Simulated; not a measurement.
# Magnetic order of KCoF₃ against temperature

KCoF₃, cubic, space group Pm3̄m (No. 221), a = 4.071 Å. Exchange couplings were computed with PBEsol+U (a plane-wave cutoff of 420 eV and 4 × 8 × 8 k-points for the magnetic cell of 10 atoms), with U = 2.1 eV on Co d, in the antiferromagnetic state. A classical Heisenberg model with these couplings (pairs out to 4.1 Å, 768 spins in a periodic cell) was then sampled by Monte Carlo. The order parameter is 1 when all spins follow the pattern of the state that the couplings come from.

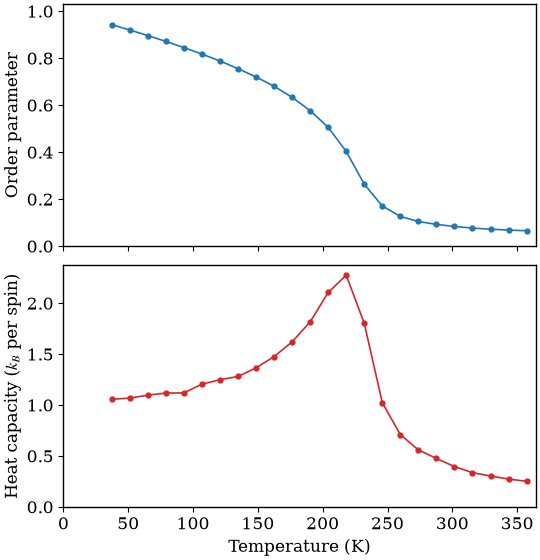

The heat capacity is highest at 218 K, and the order parameter falls through one half at 205 K. Mean-field theory with the same couplings gives 311 K, 42 % more: it leaves out fluctuations, and the small cell moves the peak down by a few per cent too. Above the transition the order parameter doesn't drop to zero, because the cell holds only 768 spins. The measured Néel temperature is about 117 K (PMC9892507); the peak computed here lies 86 % above it.

Cost of the run (SCF, exchange couplings and bands, from a saved state, PBEsol+U, spin-polarised, KCoF3, 10 atoms, k-mesh 4×8×8, cutoff 420 eV): 24 min of wall time on 4 threads of Arm Neoverse N1, shared host. The earlier runs whose files it reads are not counted.
